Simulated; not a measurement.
MgCrF$_{6}$: single-point calculation

- system: MgCrF$_{6}$ (R-3, 8 atoms in the cell)
- method: DFT PBEsol, scalar-relativistic, plane waves, PAW; levels and slopes on a dense k mesh at the converged density, spin-polarised

The structure derives from an entry of the Crystallography Open Database. Figures and captions count atoms from 1; the log counts them from 0 in places.

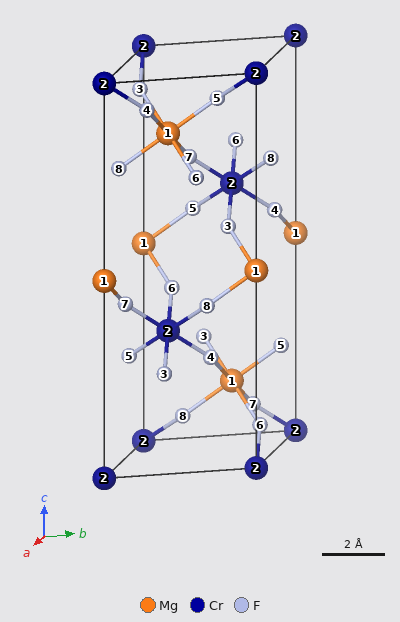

*The input geometry (ball-and-stick view of the cell 3 times as large as that of the calculation, set on its symmetry axes, seen slightly off an axis; atoms are numbered from 1 in the order of the input).*

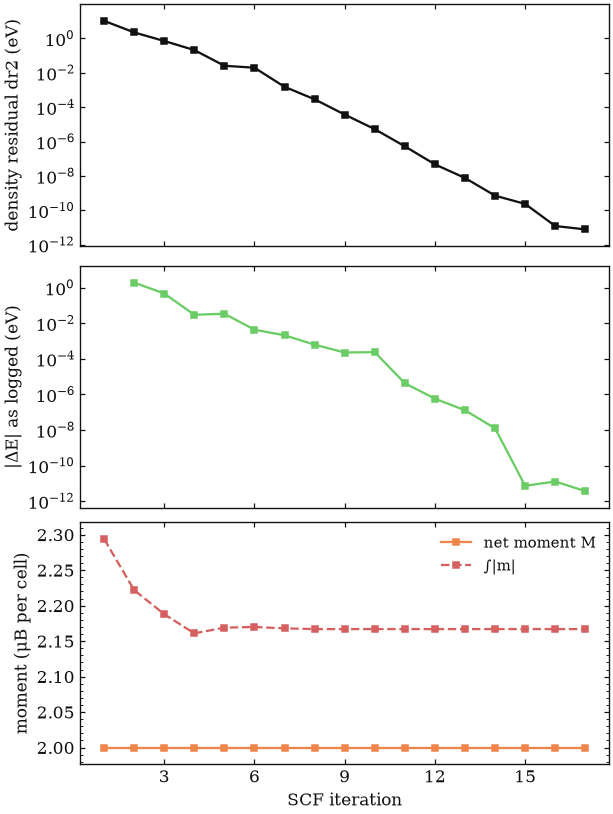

*Convergence of the self-consistent field: density residual dr2, size of the energy change and magnetic moment against the SCF iteration.*

The residual falls at every step. The net moment stays at 2.0 μB per cell.

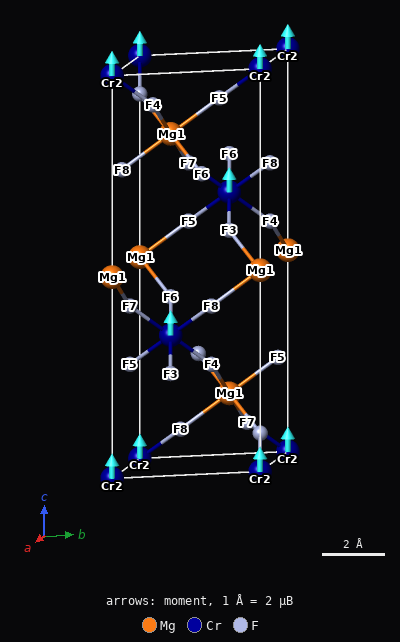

*Magnetic moments of the sites as teal arrows (ball-and-stick view of the cell 3 times as large as that of the calculation, set on its symmetry axes, seen slightly off an axis; atoms are numbered from 1 in the order of the input); small moments hardly show. The run is collinear, so the axis drawn is arbitrary.*

Site moments: Cr2 (1.64 μB). They are counted near the atoms and needn't add up to the moment of the cell.

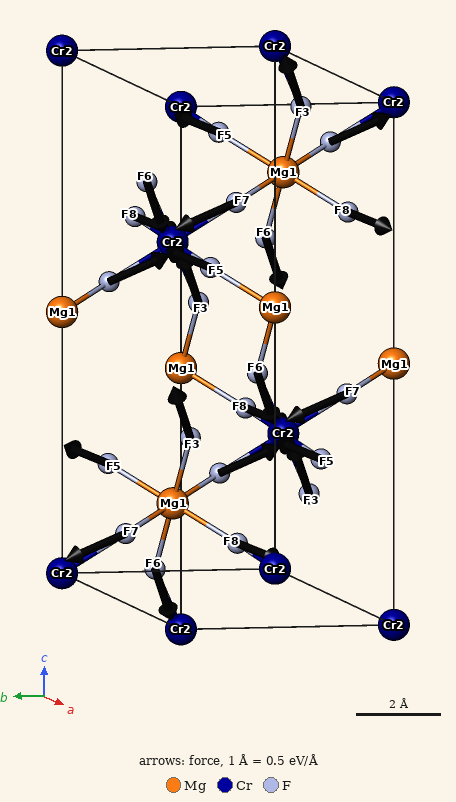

*Forces on the atoms as black arrows (ball-and-stick view of the cell 3 times as large as that of the calculation, set on its symmetry axes, seen at an oblique angle; atoms are numbered from 1 in the order of the input).*

The largest act on all 6 F atoms (0.86 eV/Å). The geometry is not a stationary point of this energy.

These pictures come from the run below.

The input:
```yaml
crystal:
  lattice:
    - [2.5455, 1.46964511, 4.381]
    - [-2.5455, 1.46964511, 4.381]
    - [0.0, -2.93929022, 4.381]
  atoms:
    - { symbol: Mg, position: [0.5, 0.5, 0.5] }
    - { symbol: Cr, position: [0.0, 0.0, 0.0], spin: 3.0 }
    - { symbol: F, position: [0.245, 0.655, 0.86] }
    - { symbol: F, position: [0.86, 0.245, 0.655] }
    - { symbol: F, position: [0.655, 0.86, 0.245] }
    - { symbol: F, position: [0.755, 0.345, 0.14] }
    - { symbol: F, position: [0.14, 0.755, 0.345] }
    - { symbol: F, position: [0.345, 0.14, 0.755] }
basis:
  ecutwfc: 420
kpoints:
  mp_grid: { grid: [12, 12, 12] }
hamiltonian:
  xc: pbesol
  pseudopotentials: { kind: paw }
scf:
  occupations: { method: gaussian, width: 0.05 }
output:
  forces: true
  eigenvalues: true
  eigenstates:
    nscf_kmesh: { grid: [12, 12, 12] }
    top_band: c6
    de_dk: true
    localisation: true
  stress: true
  populations: true
checkpoint:
  write: ck
  compress: false
  write_wavefunctions: false
  write_every: 100000
magnetization:
  spin_polarized: true
```

Command:
```bash
dft run input.yaml --threads 2 --pin off --max-ram 5120MiB --backend cpu --events-out ev --progress --plain --runs-dir out
```

Output:
```
Engine: dft, aarch64-unknown-linux-gnu
Pseudopotentials: kind: paw
Pseudopotential: Mg, paw, valence charge 10, recommended cutoff 420 eV (normal), Mg.paw
Pseudopotential: Cr, paw, valence charge 14, recommended cutoff 420 eV (normal), Cr.paw
Pseudopotential: F, paw, valence charge 7, recommended cutoff 420 eV (normal), F.paw
Functional definition: PBEsol
  exchange = pbesol_x
  correlation = pbesol_c
Crystal: 8 atoms, lattice volume = 98.335 Å³
Basis set: ecut = 420 eV, 1929 PW (Γ), exchange–correlation on 72×72×72 points (8 copies of the dense FFT grid, shifted against one another)
Bands: 43, of which v1, the nominal top of the filled ones, is band 33 counted from 1 (32 counted from 0)
Symmetry: 6 space group operations
Space group: R-3 (ITA 148), of the structure as read, at distance tolerance 4.6e-5 Å
Magnetic group: BNS 148.17 (UNI 1247), of the structure as read, at distance tolerance 4.6e-5 Å
k-points: 294 of 1728
Non-local potential: Mg, projectors of the file, l = 0: 3, l = 1: 2, l = 2: 1
Non-local potential: Cr, projectors of the file, l = 0: 3, l = 1: 2, l = 2: 3, l = 3: 1
Non-local potential: F, projectors of the file, l = 0: 2, l = 1: 2, l = 2: 1
PAW form: soft (Blöchl's): semilocal exchange-correlation on the pseudo side does not see the compensation charge
PAW frozen core: Mg, regenerated for the run's functional, and the local potential with it (the file was generated under x = pbe(κ = 0.804, μ = 0.2195149727645171), c = pbe(β = 0.06672455060314922))
PAW frozen core: Cr, regenerated for the run's functional, and the local potential with it (the file was generated under x = pbe(κ = 0.804, μ = 0.2195149727645171), c = pbe(β = 0.06672455060314922))
PAW frozen core: F, regenerated for the run's functional, and the local potential with it (the file was generated under x = pbe(κ = 0.804, μ = 0.2195149727645171), c = pbe(β = 0.06672455060314922))
PAW one-centre angular grid: Mg, 110 points (default); XC on 64 Gauss nodes
PAW one-centre angular grid: Cr, 590 points (default); XC on 64 Gauss nodes
PAW one-centre angular grid: F, 110 points (default); XC on 64 Gauss nodes
Initial density: superposition of atomic densities (chi_scale 0.1, normalization cell, long waves kept (reshape's long-wave potential 0.03 eV rms))
Starting moments: Σ|m| = 3 μB on 1 of 8 sites
Initial wavefunctions: pseudopotential atomic-orbital guess
Functional: x = pbesol(κ = 0.804, μ = 0.12345679012345678), c = pbesol(β = 0.046)
SCF iter   1: F=—  HF=-10072.345700 eV  |F-HF|=—  |Δ(HF+E_count)|=         —  Δρ=6.07e-2 (↑5.70e-2 ↓6.07e-2)  dr2=1.06e1  dr2_m=2.17e-1  M=2.000 μB ∫|m|=2.294 μB  β_m=0.30  ethr=3.10e-3  ⟨swp⟩=6.2  Hψ=101932  notcnv=0  defer=19
Mixer restart at iter 1: flushing history
preconditioner: auto → Kerker (q_TF=auto, 2.553 Å⁻¹)  [metal: Δε(μ)=0.000 eV  Ē_g=15.284 eV  σ=0.050 eV  W_gap=0.00  n_scr=26 (ndim 8)  ℏωp=26.5 eV  f_vac=0.120  D(μ)=7.88/eV (n_scr^D=100)]
spin=Collinear: Kerker preconditioning applied to the charge; magnetization (m = ρ↑ − ρ↓) channel mixes plain (no charge-response kernel on spin).
SCF iter   2: F=—  HF=-10070.414998 eV  |F-HF|=—  |Δ(HF+E_count)|=    1.93e0  Δρ=2.98e-2 (↑2.72e-2 ↓2.98e-2)  dr2=2.25e0  dr2_m=1.43e-1  M=2.000 μB ∫|m|=2.222 μB  β_m=0.39  ethr=3.10e-3  ⟨swp⟩=3.0  Hψ=53524  notcnv=0  defer=2513
SCF iter   3: F=—  HF=-10069.943944 eV  |F-HF|=—  |Δ(HF+E_count)|=   4.71e-1  Δρ=1.55e-2 (↑1.55e-2 ↓1.36e-2)  dr2=7.12e-1  dr2_m=3.92e-2  M=2.000 μB ∫|m|=2.188 μB  β_m=0.70  ethr=3.10e-3  ⟨swp⟩=2.1  Hψ=39444  notcnv=0  defer=2505
SCF iter   4: F=—  HF=-10069.973993 eV  |F-HF|=—  |Δ(HF+E_count)|=   3.00e-2  Δρ=6.21e-3 (↑6.21e-3 ↓5.57e-3)  dr2=2.12e-1  dr2_m=3.54e-4  M=2.000 μB ∫|m|=2.161 μB  β_m=0.83  ethr=1.08e-3  ⟨swp⟩=2.4  Hψ=49181  notcnv=0  defer=2509
SCF iter   5: F=—  HF=-10069.939684 eV  |F-HF|=—  |Δ(HF+E_count)|=   3.43e-2  Δρ=2.72e-3 (↑2.72e-3 ↓1.93e-3)  dr2=2.58e-2  dr2_m=4.56e-4  M=2.000 μB ∫|m|=2.169 μB  β_m=0.86  ethr=3.21e-4  ⟨swp⟩=2.9  Hψ=50892  notcnv=0  defer=2519
SCF iter   6: F=—  HF=-10069.944033 eV  |F-HF|=—  |Δ(HF+E_count)|=   4.35e-3  Δρ=2.27e-3 (↑2.27e-3 ↓1.96e-3)  dr2=1.99e-2  dr2_m=3.38e-5  M=2.000 μB ∫|m|=2.170 μB  β_m=0.93  ethr=3.91e-5  ⟨swp⟩=2.0  Hψ=42119  notcnv=0  defer=2522
SCF iter   7: F=—  HF=-10069.946145 eV  |F-HF|=—  |Δ(HF+E_count)|=   2.11e-3  Δρ=4.75e-4 (↑4.47e-4 ↓4.75e-4)  dr2=1.54e-3  dr2_m=4.97e-6  M=2.000 μB ∫|m|=2.168 μB  β_m=0.97  ethr=3.02e-5  ⟨swp⟩=2.6  Hψ=43734  notcnv=0  defer=2522
SCF iter   8: F=—  HF=-10069.946770 eV  |F-HF|=—  |Δ(HF+E_count)|=   6.25e-4  Δρ=3.32e-4 (↑3.32e-4 ↓2.38e-4)  dr2=2.89e-4  dr2_m=5.23e-6  M=2.000 μB ∫|m|=2.167 μB  β_m=0.98  ethr=2.34e-6  ⟨swp⟩=2.0  Hψ=44950  notcnv=0  defer=2522
SCF iter   9: F=—  HF=-10069.946997 eV  |F-HF|=—  |Δ(HF+E_count)|=   2.27e-4  Δρ=9.63e-5 (↑8.62e-5 ↓9.63e-5)  dr2=3.74e-5  dr2_m=1.58e-7  M=2.000 μB ∫|m|=2.167 μB  β_m=0.99  ethr=4.37e-7  ⟨swp⟩=2.0  Hψ=41292  notcnv=0  defer=2522
SCF iter  10: F=—  HF=-10069.947234 eV  |F-HF|=—  |Δ(HF+E_count)|=   2.37e-4  Δρ=4.00e-5 (↑4.00e-5 ↓3.14e-5)  dr2=5.30e-6  dr2_m=2.98e-8  M=2.000 μB ∫|m|=2.167 μB  β_m=1.00  ethr=5.66e-8  ⟨swp⟩=2.0  Hψ=44029  notcnv=0  defer=2522
SCF iter  11: F=—  HF=-10069.947238 eV  |F-HF|=—  |Δ(HF+E_count)|=   4.25e-6  Δρ=1.43e-5 (↑1.43e-5 ↓1.03e-5)  dr2=5.31e-7  dr2_m=7.76e-9  M=2.000 μB ∫|m|=2.167 μB  β_m=0.94  ethr=8.03e-9  ⟨swp⟩=2.0  Hψ=42949  notcnv=0  defer=2522
SCF iter  12: F=—  HF=-10069.947238 eV  |F-HF|=—  |Δ(HF+E_count)|=   5.76e-7  Δρ=4.09e-6 (↑4.09e-6 ↓2.78e-6)  dr2=4.76e-8  dr2_m=2.27e-9  M=2.000 μB ∫|m|=2.167 μB  β_m=0.97  ethr=8.05e-10  ⟨swp⟩=2.0  Hψ=42319  notcnv=0  defer=2522
SCF iter  13: F=—  HF=-10069.947238 eV  |F-HF|=—  |Δ(HF+E_count)|=   1.29e-7  Δρ=1.61e-6 (↑1.61e-6 ↓1.32e-6)  dr2=7.66e-9  dr2_m=2.34e-10  M=2.000 μB ∫|m|=2.167 μB  β_m=0.98  ethr=7.21e-11  ⟨swp⟩=2.0  Hψ=39475  notcnv=0  defer=2522
SCF iter  14: F=—  HF=-10069.947238 eV  |F-HF|=—  |Δ(HF+E_count)|=   1.24e-8  Δρ=5.63e-7 (↑5.63e-7 ↓4.01e-7)  dr2=7.18e-10  dr2_m=4.33e-11  M=2.000 μB ∫|m|=2.167 μB  β_m=0.99  ethr=1.16e-11  ⟨swp⟩=2.0  Hψ=37173  notcnv=0  defer=2522
SCF iter  15: F=—  HF=-10069.947238 eV  |F-HF|=—  |Δ(HF+E_count)|=  7.28e-12  Δρ=2.46e-7 (↑2.46e-7 ↓1.81e-7)  dr2=2.37e-10  dr2_m=2.64e-12  M=2.000 μB ∫|m|=2.167 μB  β_m=1.00  ethr=1.09e-12  ⟨swp⟩=2.0  Hψ=43977  notcnv=0  defer=2522
SCF iter  16: F=—  HF=-10069.947238 eV  |F-HF|=—  |Δ(HF+E_count)|=  1.27e-11  Δρ=6.13e-8 (↑6.13e-8 ↓3.45e-8)  dr2=1.23e-11  dr2_m=6.14e-13  M=2.000 μB ∫|m|=2.167 μB  β_m=1.00  ethr=1.00e-12  ⟨swp⟩=1.5  Hψ=25958  notcnv=0  defer=2522
SCF iter  17: F=-10069.947238 eV  HF=-10069.947238 eV  |F-HF|=5.46e-12  |Δ(HF+E_count)|=  3.64e-12  Δρ=3.64e-8 (↑3.64e-8 ↓3.33e-8)  dr2=7.85e-12  dr2_m=2.87e-14  M=2.000 μB ∫|m|=2.167 μB  ethr=1.00e-12  ⟨swp⟩=11.5  Hψ=128488  notcnv=0
SCF 1 converged in 17 iterations: F = -10069.947238 eV  dr2 = 7.85e-12
  greatest PAW one-centre occupation: 1.000 electrons in one spin orbital (limit 2), on the Cr atom at site 1 (counted from 0), in its partial waves of l = 0
NSCF: frozen V_eff on 294 k-points
SCF converged after 17 iterations
Magnetization: 2.0000 μB (34.0000 up, 32.0000 down)
Absolute magnetization: 2.1757 μB (∫|ρ↑−ρ↓|, with the PAW one-centre terms)
Spin contamination: 0.0381 ħ² per cell (⟨S²⟩ above its minimum at these occupations)
Per-site moments (μB) at R_I (Å): [(0.0003012728867022394, 0.8082222641297846), (1.6379758187196158, 0.7640769285319708), (0.0011389489836777563, 0.764076928531971), (0.001138948983677881, 0.764076928531971), (0.0011389489836778047, 0.764076928531971), (0.0011389489836778324, 0.7640769285319708), (0.0011389489836779445, 0.7640769285319708), (0.0011389489836778311, 0.7640769285319708)]
Free energy (F): -10069.947238 eV
Harris-Foulkes:  -10069.947238 eV  (|F-HF|=5.46e-12)
Internal energy: -10069.932993 eV  (E = F + TS)
E sigma→0 (E₀):  -10069.940116 eV
Entropy (-TS):   -0.014246 eV (-1.781 meV/atom)
Fermi energy:    2.961797 eV
--- Per-component energies (eV) ---
  E_band       = -997.983156
  E_kinetic    = 1646.837076
  E_local      = -7669.241834  (includes V_loc(G=0)·N_el)
  E_nonlocal   = 615.316029
  E_hartree    = 2939.374381
  E_xc         = -635.557615
  E_vxc        = -818.501368  (∫ρ·V_xc dr)
  E_paw        = -2605.579219  (= ΣΔE_a)
  E_vpaw       = -651.154428  (= ΣTr[D̂ρ^β])
  E_aug_tail   = 0.012537  (compensation charges beyond the density's cutoff)
  E_ewald      = -4361.567866
  E_core_change = 0.473518  (= ΣΔE_core)
  E_smearing   = -0.014246  (= −TS)
  E_closure    = -0.000000  (closes the sum)
  Σ components = -10069.947238   (vs F -10069.947238, Δ=0.00e0)
--- Forces (eV/Å), atoms counted from 1 ---
  atom   1  Mg    -0.00000000     0.00000000     0.00000000
  atom   2  Cr     0.00000000     0.00000000     0.00000000
  atom   3  F     -0.71840573    -0.23845821     0.40784950
  atom   4  F      0.56571373    -0.50292850     0.40784950
  atom   5  F      0.15269199     0.74138672     0.40784950
  atom   6  F      0.71840573     0.23845821    -0.40784950
  atom   7  F     -0.56571373     0.50292850    -0.40784950
  atom   8  F     -0.15269199    -0.74138672    -0.40784950
  max |Σ_I F_I| component: 1.11e-16 eV/Å
--- Stress (GPa, compression-positive) ---
       -2.711468      -0.000000      -0.000000
        0.000000      -2.711468      -0.000000
       -0.000000      -0.000000      -1.572307
  P = ⅓ Tr σ = -2.3317 GPa (-23.317 kbar)
--- Band table (eV; the first three rows and the last of 588) ---
  k-point 0 ↑: bands = ["-70.4192", "-69.3751", "-41.8685", "-41.8082", "-41.8082", "-36.3398", "-36.3398", "-36.3336", "-19.8318", "-19.0345", "-19.0345", "-18.9302", "-18.9296", "-18.9296", "-3.4279", "-2.6340", "-2.6340", "-2.2081", "-2.1253", "-2.1253", "-2.0329", "-2.0329", "-1.7715", "-0.1897", "0.2976", "0.2976", "0.3571", "0.4282", "0.4282", "0.4864", "0.7159", "0.7159", "2.7693", "2.8085", "2.8085", "5.6864", "5.6864", "9.3527", "14.5700", "15.7812", "16.4773", "16.4773", "16.8010"]
  k-point 1 ↑: bands = ["-70.4192", "-69.3751", "-41.8685", "-41.8082", "-41.8082", "-36.3399", "-36.3399", "-36.3336", "-19.8182", "-19.0409", "-19.0364", "-18.9440", "-18.9289", "-18.9240", "-3.4035", "-2.6588", "-2.6464", "-2.2180", "-2.1657", "-2.1448", "-2.0279", "-1.9312", "-1.6983", "-0.1977", "0.2414", "0.2926", "0.3091", "0.4065", "0.4371", "0.4697", "0.7133", "0.7170", "2.7822", "2.8096", "2.8217", "5.6782", "5.6829", "9.4517", "14.5888", "15.7188", "16.1635", "16.4191", "16.8749"]
  k-point 2 ↑: bands = ["-70.4192", "-69.3751", "-41.8685", "-41.8082", "-41.8082", "-36.3399", "-36.3399", "-36.3336", "-19.7785", "-19.0564", "-19.0418", "-18.9848", "-18.9266", "-18.9104", "-3.3327", "-2.7243", "-2.6872", "-2.2529", "-2.1630", "-2.1298", "-2.0166", "-1.7651", "-1.5430", "-0.2286", "0.1001", "0.1175", "0.3127", "0.3639", "0.4410", "0.4654", "0.6953", "0.7117", "2.8060", "2.8170", "2.8588", "5.6556", "5.6741", "9.7379", "14.5616", "15.4162", "15.9644", "16.2862", "16.8760"]
  k-point 293 ↓: bands = ["-69.3749", "-68.2575", "-39.8352", "-39.6751", "-39.6751", "-36.3397", "-36.3397", "-36.3331", "-19.5182", "-19.2392", "-19.0568", "-19.0568", "-18.8767", "-18.8767", "-2.6854", "-2.6854", "-2.5952", "-2.3333", "-1.4595", "-1.4595", "-1.4420", "-1.3431", "-1.3431", "-0.7550", "-0.2976", "-0.2976", "0.1160", "0.3306", "0.4548", "0.4548", "0.5229", "0.5229", "4.7878", "5.0442", "5.0442", "6.6219", "6.6219", "11.7959", "12.0541", "15.8874", "16.7418", "16.7418", "16.8145"]
--- Löwdin populations: 8 sites ---
  site symbol       q [e]    m [muB]
     0     Mg      8.3327     0.0021
     1     Cr     12.3478     1.8347
     2      F      7.5063     0.0117
     3      F      7.5063     0.0117
     4      F      7.5063     0.0117
     5      F      7.5063     0.0117
     6      F      7.5063     0.0117
     7      F      7.5063     0.0117
  spilling = 0.004269 (of n_electrons = 66.000000)
--- Fermi surface from the table of eigenstates, both spin states counted (twice the sheets' area in a run without spin) ---
  How far the three rows differ hints at the mesh's error and does not bound it.
  reading                E - E_F (eV)   area (Å⁻²)  resistivity times mean free path along x, y, z (Ω·m²), under one mean free path over the surface
  by tetrahedra               -0.0025       10.387  2.9765e-15  2.9765e-15  2.8791e-15
  by the states' slopes       -0.0015       10.248  3.0878e-15  3.0878e-15  2.7934e-15
  on every second point       -0.0043        9.830  3.1376e-15  3.1376e-15  3.0567e-15
```

Key numbers:

- outcome: converged
- space group (tolerance 0.01 Å): R-3 (148)
- electrons treated: 66
- free energy: −10069.9472 eV
- Fermi energy: 2.962 eV
- net moment of the cell: 2.00 μB
- integrated absolute moment: 2.18 μB
- pressure: −2.33 GPa
- largest force (length of the vector): 0.860 eV/Å
- hardware: 2 threads of Arm Neoverse N1, 98 GiB of memory available, shared host
- wall time: 6.2 min (CPU time 12 min)
- peak memory: 1.6 GiB
